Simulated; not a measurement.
# A frame of aqueous N(CH3)4+ and I-, 3.8 mol of salt per kg of water from 360 K (123 atoms): where an added charge goes

Aim: add and remove one electron in a frame of aqueous N(CH3)4+ and I-, 3.8 mol of salt per kg of water from 360 K (123 atoms), with atoms held and relaxed, and read trapping energy and localisation.

Program: an electronic-structure code. Level of theory: Kohn-Sham DFT, PBE+D3(BJ), PAW (set soft_2, large core), plane waves. Results are calculated unless marked as measured.

## (1) The starting structure

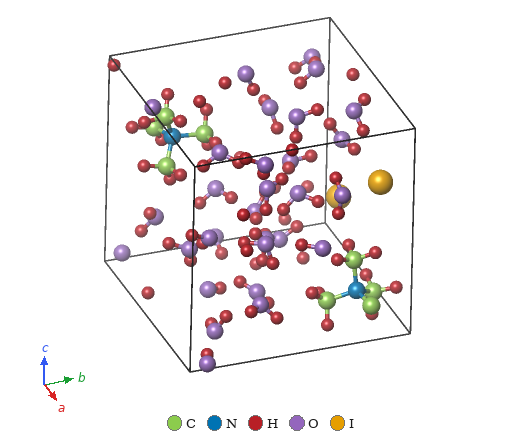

The starting structure, seen slightly off an axis (carbon green, nitrogen blue, hydrogen red, oxygen purple, iodine orange). Bonds to atoms that aren't drawn are left out. Some periodic images of atoms are drawn too.

The cell holds 123 atoms: 8 C, 2 N, 82 H, 29 O and 2 I. Cell: a = 10.874 Å, b = 10.874 Å, c = 10.874 Å, α = 90.0°, β = 90.0°, γ = 90.0°. 29 H2O, 2 N(CH3)4+, 2 I- placed at random, at 1.19 g/cm³; overlaps pushed apart, then 10 ps at 420 K with Joung-Cheatham ions (J. Phys. Chem. B 112, 9020 (2008)); MMFF94 bonds, angles, torsions, charges and radii (Halgren, J. Comput. Chem. 17, 490 (1996)) in harmonic and 12-6 forms; SPC/E water (Berendsen, Grigera and Straatsma, J. Phys. Chem. 91, 6269 (1987)); charges of ions scaled by 0.85. Snapshot after 20 ps at 360 K and fixed volume.

Limits known from the start: The network of contacts between molecules at the start is that of the classical potential that made the cell, and needn't be the one that DFT or experiment would give. Only the Γ point is sampled, in a cell whose shortest periodic width is 11 Å. No spin–orbit coupling is included, so levels derived from the heavy atoms are approximate. The liquid is relaxed first, so the results are those of a frozen frame at zero temperature.

## (2) Single point at the start

A single point comes first, to see the forces before anything moves.

input.yaml

```yaml
crystal:
  lattice:
    - [10.87401, 0.0, 0.0]
    - [0.0, 10.87401, 0.0]
    - [0.0, 0.0, 10.87401]
  atoms:
    - { symbol: C, position: [0.99434, 0.8213, 0.16681] }
    - { symbol: "N", position: [0.85754, 0.80718, 0.17036] }
    - { symbol: C, position: [0.81305, 0.69137, 0.11778] }
    - { symbol: C, position: [0.78849, 0.91133, 0.10737] }
    - { symbol: C, position: [0.82636, 0.80396, 0.30233] }
    - { symbol: H, position: [0.02566, 0.80569, 0.06837] }
    - { symbol: H, position: [0.02311, 0.75576, 0.22975] }
    - { symbol: H, position: [0.02024, 0.90748, 0.20433] }
    - { symbol: H, position: [0.83082, 0.61543, 0.17921] }
    - { symbol: H, position: [0.71208, 0.69359, 0.10001] }
    - { symbol: H, position: [0.86486, 0.67572, 0.03067] }
    - { symbol: H, position: [0.80334, 0.90153, 0.00947] }
    - { symbol: H, position: [0.68766, 0.91719, 0.13408] }
    - { symbol: H, position: [0.83581, 0.99614, 0.13849] }
    - { symbol: H, position: [0.73444, 0.8156, 0.3226] }
    - { symbol: H, position: [0.86221, 0.71446, 0.33934] }
    - { symbol: H, position: [0.86942, 0.88447, 0.34611] }
    - { symbol: C, position: [0.191, 0.18556, 0.77213] }
    - { symbol: "N", position: [0.1559, 0.2322, 0.64776] }
    - { symbol: C, position: [0.0302, 0.19914, 0.63022] }
    - { symbol: C, position: [0.22819, 0.18022, 0.55205] }
    - { symbol: C, position: [0.17378, 0.37073, 0.64535] }
    - { symbol: H, position: [0.1979, 0.08649, 0.76731] }
    - { symbol: H, position: [0.13035, 0.21672, 0.84227] }
    - { symbol: H, position: [0.28257, 0.21702, 0.79377] }
    - { symbol: H, position: [0.97691, 0.236, 0.70915] }
    - { symbol: H, position: [0.00257, 0.24529, 0.54733] }
    - { symbol: H, position: [0.02086, 0.10198, 0.64451] }
    - { symbol: H, position: [0.32193, 0.20748, 0.55512] }
    - { symbol: H, position: [0.22555, 0.07847, 0.57102] }
    - { symbol: H, position: [0.19192, 0.21202, 0.46431] }
    - { symbol: H, position: [0.12796, 0.39598, 0.73334] }
    [... 85 atom lines left out ...]
    - { symbol: H, position: [0.43267, 0.65464, 0.56578] }
    - { symbol: O, position: [0.41446, 0.30793, 0.02828] }
    - { symbol: H, position: [0.36883, 0.3813, 0.99677] }
    - { symbol: H, position: [0.42317, 0.24598, 0.96087] }
    - { symbol: I, position: [0.29453, 0.94078, 0.29719] }
    - { symbol: I, position: [0.74673, 0.94892, 0.61055] }
kpoints:
  mp_grid: { grid: [1, 1, 1] }
hamiltonian:
  xc: pbe
  dispersion: d3bj
  pseudopotentials: { kind: paw, core: large }
scf:
  occupations: { method: fixed }
output:
  forces: true
```

Started as:

```bash
> dft run input.yaml --threads 4 --pin off --max-ram 8192MiB --backend cpu --events-out ev --progress --plain --runs-dir out
```

Numbers of over 12 decimals in the logs are rounded to 6 here.

The log of the run:

```text
[...]
Pseudopotentials: kind: paw
Pseudopotential: C, paw, valence charge 4, recommended cutoff 420 eV (normal), C.paw
Pseudopotential: N, paw, valence charge 5, recommended cutoff 420 eV (normal), N.paw
Pseudopotential: H, paw, valence charge 1, recommended cutoff 420 eV (normal), H.paw
Pseudopotential: O, paw, valence charge 6, recommended cutoff 420 eV (normal), O.paw
Pseudopotential: I, paw, valence charge 7, recommended cutoff 420 eV (normal), I.paw#standard-large-core
[... 5 lines on functional and potentials left out ...]
Crystal: 123 atoms, lattice volume = 1285.787 Å³
Basis set: ecut = 420 eV, 25269 PW (Γ), exchange–correlation on 150×150×150 points (8 copies of the dense FFT grid, shifted against one another)
Bands: 279, of which v1, the nominal top of the filled ones, is band 156 counted from 1 (155 counted from 0)
Symmetry: 1 space group operations
Space group: P1 (ITA 1), of the structure as read, at distance tolerance 1.1e-4 Å
k-points: 1
[... 11 lines on functional and potentials left out ...]
Initial density: superposition of atomic densities (chi_scale 0.1, normalization cell), built separately for each of the 30 bonded fragments (scf.initial_density.interfragment_charge_transfer: auto; true builds it for the cell as a whole; a typed value also counts as a typed key of the start: scf.initial_density.chi_scale says what that changes, if anything)
Initial wavefunctions: pseudopotential atomic-orbital guess
[...]
SCF iter   1: F=—  HF=-30928.996587 eV  |F-HF|=—  |Δ(HF+E_count)|=         —  Δρ=1.09e-1  dr2=1.36e2  ethr=3.10e-3  ⟨swp⟩=5.0  Hψ=890  notcnv=0  defer=117
preconditioner: auto → Resta (q_TF=auto, 2.155 Å⁻¹)  ε∞=2.1  [insulator: Δε(μ)=4.286 eV  Ē_g=15.520 eV  n_scr=202 (ndim 8)  ℏωp=16.4 eV  f_vac=0.121  ε∞_Penn≈2.1]
SCF iter   2: F=—  HF=-30891.462146 eV  |F-HF|=—  |Δ(HF+E_count)|=    3.75e1  Δρ=4.81e-2  dr2=1.37e1  ethr=3.10e-3  ⟨swp⟩=3.0  Hψ=538  notcnv=0  defer=117
SCF iter   3: F=—  HF=-30888.854669 eV  |F-HF|=—  |Δ(HF+E_count)|=    2.61e0  Δρ=1.99e-2  dr2=3.23e0  ethr=3.10e-3  ⟨swp⟩=2.0  Hψ=304  notcnv=0  defer=40
automatic band count: iteration 3 solves 200 bands in place of 279: the levels show a gap, and the empty bands left out lie too high to hold charge; the band table lists the bands solved (type scf.n_extra_bands for more)
SCF iter   4: F=—  HF=-30888.370649 eV  |F-HF|=—  |Δ(HF+E_count)|=   4.84e-1  Δρ=2.99e-3  dr2=1.07e-1  ethr=1.03e-3  ⟨swp⟩=3.0  Hψ=285  notcnv=0  defer=42
SCF iter   5: F=—  HF=-30888.388964 eV  |F-HF|=—  |Δ(HF+E_count)|=   1.83e-2  Δρ=1.31e-3  dr2=1.73e-2  ethr=3.42e-5  ⟨swp⟩=3.0  Hψ=366  notcnv=0  defer=42
[...]
SCF iter  10: F=—  HF=-30888.397077 eV  |F-HF|=—  |Δ(HF+E_count)|=   2.36e-6  Δρ=4.69e-6  dr2=2.96e-7  ethr=1.24e-9  ⟨swp⟩=2.0  Hψ=319  notcnv=0  defer=42
SCF iter  11: F=-30888.397077 eV  HF=-30888.397078 eV  |F-HF|=4.52e-8  |Δ(HF+E_count)|=   4.15e-7  Δρ=2.98e-6  dr2=9.14e-8  ethr=3.21e-11  ⟨swp⟩=5.0  Hψ=714  notcnv=0
SCF 1 converged in 11 iterations: F = -30888.397077 eV  dr2 = 9.14e-8
[...]
SCF converged after 11 iterations
Free energy (F): -30888.397077 eV
Harris-Foulkes:  -30888.397078 eV  (|F-HF|=4.52e-8)
Internal energy: -30888.397077 eV  (E = F + TS)
E sigma→0 (E₀):  -30888.397077 eV
Fermi energy:    -0.944879 eV
--- Per-component energies (eV) ---
[...]
Σ components = -30888.397077   (vs F -30888.397077, Δ=0.00e0)
--- Forces (eV/Å), atoms counted from 1 ---
  atom   1  C     -0.85215613    -0.20807199    -2.78930404
  atom   2  N     -1.67672477     0.74799831     0.34270082
  atom   3  C     -0.15638298    -0.81911004    -1.76187917
  atom   4  C      0.23347877     0.91666075     1.09028460
[...]
atom 123  I     -0.06151029    -0.20708920     0.09105662
  max |Σ_I F_I| component: 7.44e-5 eV/Å
```

Elapsed: 6.3 s, on 4 threads of AMD EPYC 9R14 (Zen 4), shared host; peak memory 1.4 GiB.

The column dr2 measures how far the density is from self-consistency, as an energy; F and HF (Harris–Foulkes) agree once it is small.

The program notes that potentials were chosen by core size.

The r.m.s. force at the start is 0.65 eV/Å.

## (3) Relaxation

The atoms are relaxed in the fixed cell, aiming at the force tolerance of the input.

input.yaml

```yaml
crystal:
  lattice:
    - [10.87401, 0.0, 0.0]
    - [0.0, 10.87401, 0.0]
    - [0.0, 0.0, 10.87401]
  atoms:
    [... the 123 atom lines of step 2 ...]
kpoints:
  mp_grid: { grid: [1, 1, 1] }
hamiltonian:
  xc: pbe
  dispersion: d3bj
  pseudopotentials: { kind: paw, core: large }
scf:
  occupations: { method: fixed }
output:
  forces: true
relax:
  f_tol: 0.06
  max_steps: 150
```

The log of the run:

```text
[...]
Crystal: 123 atoms, lattice volume = 1285.787 Å³
Basis set: ecut = 420 eV, 25269 PW (Γ), exchange–correlation on 150×150×150 points (8 copies of the dense FFT grid, shifted against one another)
Bands: 279, of which v1, the nominal top of the filled ones, is band 156 counted from 1 (155 counted from 0)
Symmetry: 1 space group operations
[...]
k-points: 1
[...]
SCF iter   1: F=—  HF=-30928.996587 eV  |F-HF|=—  |Δ(HF+E_count)|=         —  Δρ=1.09e-1  dr2=1.36e2  ethr=3.10e-3  ⟨swp⟩=5.0  Hψ=890  notcnv=0  defer=117
[...]
SCF iter   9: F=-30888.397076 eV  HF=-30888.397075 eV  |F-HF|=1.19e-6  |Δ(HF+E_count)|=   5.02e-6  Δρ=1.91e-5  dr2=3.90e-6  ethr=1.09e-8  ⟨swp⟩=4.0  Hψ=593  notcnv=0
SCF 1 converged in 9 iterations: F = -30888.397076 eV  dr2 = 3.90e-6
[...]
relax step   1: F+E_penalty+E_count = -30888.39707594 eV  Δ(F+E_penalty+E_count) = +0.000e0 eV  max|allowed force component| = 2.789e0 eV/Å  Δτ_max = 0.0000 Å  (9 SCF iters, dr2 threshold 9.00e-5 eV, accepted)
[... from here on, the SCF cycles and remarks between the steps are left out ...]
relax step   2: F+E_penalty+E_count = -30891.94907391 eV  Δ(F+E_penalty+E_count) = -3.552e0 eV  max|allowed force component| = 1.966e0 eV/Å  Δτ_max = 0.1948 Å  (6 SCF iters, dr2 threshold 1.00e-4 eV, accepted)
relax step   3: F+E_penalty+E_count = -30893.06450224 eV  Δ(F+E_penalty+E_count) = -1.115e0 eV  max|allowed force component| = 1.759e0 eV/Å  Δτ_max = 0.1949 Å  (6 SCF iters, dr2 threshold 1.00e-4 eV, accepted)
relax step   4: F+E_penalty+E_count = -30893.65903422 eV  Δ(F+E_penalty+E_count) = -5.945e-1 eV  max|allowed force component| = 1.193e0 eV/Å  Δτ_max = 0.1930 Å  (6 SCF iters, dr2 threshold 1.00e-4 eV, accepted)
relax step   5: F+E_penalty+E_count = -30893.96758013 eV  Δ(F+E_penalty+E_count) = -3.085e-1 eV  max|allowed force component| = 7.520e-1 eV/Å  Δτ_max = 0.2000 Å  (6 SCF iters, dr2 threshold 1.00e-4 eV, accepted)
relax step   6: F+E_penalty+E_count = -30894.21952873 eV  Δ(F+E_penalty+E_count) = -2.519e-1 eV  max|allowed force component| = 2.641e-1 eV/Å  Δτ_max = 0.1936 Å  (6 SCF iters, dr2 threshold 1.00e-4 eV, accepted)
relax step   7: F+E_penalty+E_count = -30894.38096048 eV  Δ(F+E_penalty+E_count) = -1.614e-1 eV  max|allowed force component| = 3.990e-1 eV/Å  Δτ_max = 0.1942 Å  (7 SCF iters, dr2 threshold 8.61e-6 eV, accepted)
relax step   8: F+E_penalty+E_count = -30894.37685831 eV  Δ(F+E_penalty+E_count) = +4.102e-3 eV  max|allowed force component| = 2.026e0 eV/Å  Δτ_max = 0.1936 Å  (6 SCF iters, dr2 threshold 1.96e-5 eV, rejected (line search))
relax step   9: F+E_penalty+E_count = -30894.45067451 eV  Δ(F+E_penalty+E_count) = -6.971e-2 eV  max|allowed force component| = 2.905e-1 eV/Å  Δτ_max = 0.0968 Å  (8 SCF iters, accepted)
relax step  10: F+E_penalty+E_count = -30894.49421657 eV  Δ(F+E_penalty+E_count) = -4.354e-2 eV  max|allowed force component| = 5.780e-1 eV/Å  Δτ_max = 0.0973 Å  (5 SCF iters, dr2 threshold 4.47e-5 eV, accepted)
relax step  11: F+E_penalty+E_count = -30894.57316598 eV  Δ(F+E_penalty+E_count) = -7.895e-2 eV  max|allowed force component| = 5.479e-1 eV/Å  Δτ_max = 0.1500 Å  (6 SCF iters, dr2 threshold 1.00e-4 eV, accepted)
relax step  12: F+E_penalty+E_count = -30894.66892194 eV  Δ(F+E_penalty+E_count) = -9.576e-2 eV  max|allowed force component| = 3.552e-1 eV/Å  Δτ_max = 0.1910 Å  (6 SCF iters, dr2 threshold 1.00e-4 eV, accepted)
relax step  13: F+E_penalty+E_count = -30894.73883251 eV  Δ(F+E_penalty+E_count) = -6.991e-2 eV  max|allowed force component| = 2.359e-1 eV/Å  Δτ_max = 0.1967 Å  (6 SCF iters, dr2 threshold 5.30e-5 eV, accepted)
relax step  14: F+E_penalty+E_count = -30894.80066850 eV  Δ(F+E_penalty+E_count) = -6.184e-2 eV  max|allowed force component| = 9.318e-1 eV/Å  Δτ_max = 0.1943 Å  (7 SCF iters, dr2 threshold 2.34e-5 eV, accepted)
relax step  15: F+E_penalty+E_count = -30894.86258928 eV  Δ(F+E_penalty+E_count) = -6.192e-2 eV  max|allowed force component| = 3.205e-1 eV/Å  Δτ_max = 0.1378 Å  (6 SCF iters, dr2 threshold 1.00e-4 eV, accepted)
relax step  16: F+E_penalty+E_count = -30894.90171518 eV  Δ(F+E_penalty+E_count) = -3.913e-2 eV  max|allowed force component| = 3.592e-1 eV/Å  Δτ_max = 0.1613 Å  (7 SCF iters, dr2 threshold 1.22e-5 eV, accepted)
relax step  17: F+E_penalty+E_count = -30894.91898143 eV  Δ(F+E_penalty+E_count) = -1.727e-2 eV  max|allowed force component| = 7.993e-1 eV/Å  Δτ_max = 0.1958 Å  (7 SCF iters, dr2 threshold 1.53e-5 eV, accepted)
relax step  18: F+E_penalty+E_count = -30894.94954059 eV  Δ(F+E_penalty+E_count) = -3.056e-2 eV  max|allowed force component| = 6.518e-1 eV/Å  Δτ_max = 0.1668 Å  (5 SCF iters, dr2 threshold 1.00e-4 eV, accepted)
relax step  19: F+E_penalty+E_count = -30894.95251388 eV  Δ(F+E_penalty+E_count) = -2.973e-3 eV  max|allowed force component| = 1.870e-1 eV/Å  Δτ_max = 0.2000 Å  (5 SCF iters, dr2 threshold 1.00e-4 eV, accepted)
relax step  20: F+E_penalty+E_count = -30894.97327163 eV  Δ(F+E_penalty+E_count) = -2.076e-2 eV  max|allowed force component| = 1.105e-1 eV/Å  Δτ_max = 0.2000 Å  (9 SCF iters, accepted)
relax step  21: F+E_penalty+E_count = -30895.01366410 eV  Δ(F+E_penalty+E_count) = -4.039e-2 eV  max|allowed force component| = 1.394e-1 eV/Å  Δτ_max = 0.1249 Å  (9 SCF iters, accepted)
relax step  22: F+E_penalty+E_count = -30895.03042943 eV  Δ(F+E_penalty+E_count) = -1.677e-2 eV  max|allowed force component| = 1.726e-1 eV/Å  Δτ_max = 0.1340 Å  (6 SCF iters, dr2 threshold 6.79e-6 eV, accepted)
relax step  23: F+E_penalty+E_count = -30895.04398128 eV  Δ(F+E_penalty+E_count) = -1.355e-2 eV  max|allowed force component| = 2.514e-1 eV/Å  Δτ_max = 0.1914 Å  (6 SCF iters, dr2 threshold 2.98e-5 eV, accepted)
relax step  24: F+E_penalty+E_count = -30895.06133663 eV  Δ(F+E_penalty+E_count) = -1.736e-2 eV  max|allowed force component| = 2.158e-1 eV/Å  Δτ_max = 0.1061 Å  (5 SCF iters, dr2 threshold 6.32e-5 eV, accepted)
relax step  25: F+E_penalty+E_count = -30895.09358548 eV  Δ(F+E_penalty+E_count) = -3.225e-2 eV  max|allowed force component| = 2.131e-1 eV/Å  Δτ_max = 0.1952 Å  (6 SCF iters, dr2 threshold 3.43e-5 eV, accepted)
relax step  26: F+E_penalty+E_count = -30895.13754427 eV  Δ(F+E_penalty+E_count) = -4.396e-2 eV  max|allowed force component| = 2.916e-1 eV/Å  Δτ_max = 0.1923 Å  (6 SCF iters, dr2 threshold 3.35e-5 eV, accepted)
relax step  27: F+E_penalty+E_count = -30895.19061770 eV  Δ(F+E_penalty+E_count) = -5.307e-2 eV  max|allowed force component| = 3.004e-1 eV/Å  Δτ_max = 0.1932 Å  (5 SCF iters, dr2 threshold 8.29e-5 eV, accepted)
relax step  28: F+E_penalty+E_count = -30895.23745732 eV  Δ(F+E_penalty+E_count) = -4.684e-2 eV  max|allowed force component| = 1.061e-1 eV/Å  Δτ_max = 0.1984 Å  (5 SCF iters, dr2 threshold 9.02e-5 eV, accepted)
relax step  29: F+E_penalty+E_count = -30895.25492022 eV  Δ(F+E_penalty+E_count) = -1.746e-2 eV  max|allowed force component| = 1.158e-1 eV/Å  Δτ_max = 0.0975 Å  (9 SCF iters, accepted)
relax step  30: F+E_penalty+E_count = -30895.26762570 eV  Δ(F+E_penalty+E_count) = -1.271e-2 eV  max|allowed force component| = 8.783e-2 eV/Å  Δτ_max = 0.0750 Å  (9 SCF iters, accepted)
[...]
relax step  32: F+E_penalty+E_count = -30895.29008941 eV  Δ(F+E_penalty+E_count) = -1.244e-2 eV  max|allowed force component| = 1.316e-1 eV/Å  Δτ_max = 0.1294 Å  (9 SCF iters, accepted)
[...]
relax step  39: F+E_penalty+E_count = -30895.41631992 eV  Δ(F+E_penalty+E_count) = -1.813e-2 eV  max|allowed force component| = 2.646e-1 eV/Å  Δτ_max = 0.0839 Å  (5 SCF iters, dr2 threshold 1.00e-4 eV, accepted)
relax step  40: F+E_penalty+E_count = -30895.43387781 eV  Δ(F+E_penalty+E_count) = -1.756e-2 eV  max|allowed force component| = 1.649e-1 eV/Å  Δτ_max = 0.1741 Å  (6 SCF iters, dr2 threshold 2.85e-5 eV, accepted)
relax step  41: F+E_penalty+E_count = -30895.44227557 eV  Δ(F+E_penalty+E_count) = -8.398e-3 eV  max|allowed force component| = 1.912e-1 eV/Å  Δτ_max = 0.0976 Å  (6 SCF iters, dr2 threshold 1.06e-5 eV, accepted)
relax step  42: F+E_penalty+E_count = -30895.45115497 eV  Δ(F+E_penalty+E_count) = -8.879e-3 eV  max|allowed force component| = 1.727e-1 eV/Å  Δτ_max = 0.0747 Å  (6 SCF iters, dr2 threshold 1.42e-5 eV, accepted)
relax step  43: F+E_penalty+E_count = -30895.46248767 eV  Δ(F+E_penalty+E_count) = -1.133e-2 eV  max|allowed force component| = 1.531e-1 eV/Å  Δτ_max = 0.1436 Å  (6 SCF iters, dr2 threshold 2.43e-5 eV, accepted)
relax step  44: F+E_penalty+E_count = -30895.47216212 eV  Δ(F+E_penalty+E_count) = -9.674e-3 eV  max|allowed force component| = 1.863e-1 eV/Å  Δτ_max = 0.1946 Å  (6 SCF iters, dr2 threshold 1.84e-5 eV, accepted)
relax step  45: F+E_penalty+E_count = -30895.47986374 eV  Δ(F+E_penalty+E_count) = -7.702e-3 eV  max|allowed force component| = 2.347e-1 eV/Å  Δτ_max = 0.1302 Å  (5 SCF iters, dr2 threshold 2.73e-5 eV, accepted)
relax step  46: F+E_penalty+E_count = -30895.48663047 eV  Δ(F+E_penalty+E_count) = -6.767e-3 eV  max|allowed force component| = 9.948e-2 eV/Å  Δτ_max = 0.0474 Å  (5 SCF iters, dr2 threshold 5.51e-5 eV, accepted)
relax step  47: F+E_penalty+E_count = -30895.49033964 eV  Δ(F+E_penalty+E_count) = -3.709e-3 eV  max|allowed force component| = 4.573e-2 eV/Å  Δτ_max = 0.0587 Å  (8 SCF iters, accepted)
SCF converged after 8 iterations
Free energy (F): -30895.490340 eV
[...]
Internal energy: -30895.490340 eV  (E = F + TS)
E sigma→0 (E₀):  -30895.490340 eV
Fermi energy:    -1.322827 eV
[...]
Σ components = -30895.490340   (vs F -30895.490340, Δ=0.00e0)
--- Forces (eV/Å), atoms counted from 1 ---
  atom   1  C      0.00436047     0.01139221    -0.00940615
  atom   2  N      0.01191832    -0.00363358     0.01657094
  atom   3  C     -0.01340852    -0.00247961     0.01551969
  atom   4  C     -0.00899416    -0.01085401    -0.01144632
[...]
atom 123  I      0.00485344    -0.00273601    -0.00765423
  max |Σ_I F_I| component: 8.85e-5 eV/Å
--- Relaxed structure (47 steps of the walk, 46 accepted, 0 SCFs on fresh bases) ---
  F+E_penalty+E_count = -30895.49033964 eV   max|allowed force component| = 4.573e-2 eV/Å
  atoms:
    - { symbol: C, position: [0.934583, 0.830382, 0.127350] }
    - { symbol: N, position: [0.867582, 0.865974, 0.242782] }
    - { symbol: C, position: [0.746565, 0.800178, 0.247340] }
    - { symbol: C, position: [0.845711, 1.002071, 0.242524] }
[...]
- { symbol: I, position: [0.683092, 0.933755, 0.606889] }
```

Run time: 3 min. Hardware: 4 threads; peak memory 1.4 GiB.

The relaxation converged after 47 steps, 7.09 eV below its start, with a largest force component of 0.046 eV/Å.

(Continued in part 2 of 4.)

[Logs are printed without paths, hosts, clocks, repeated set-up lines and the standing remarks that a program may print on its own settings, such as how far it seeks lower states.]

[Hosts, paths, dates, database ids (printed as entryN), source tags and the programs' standing remarks are cut or masked in the printed files.]

[The MMFF94 radii named for the starting cell were scaled by 0.96; in molecules described by MMFF94, hydrogen bound to N, O or S took a small fixed 12-6 site in their place.]
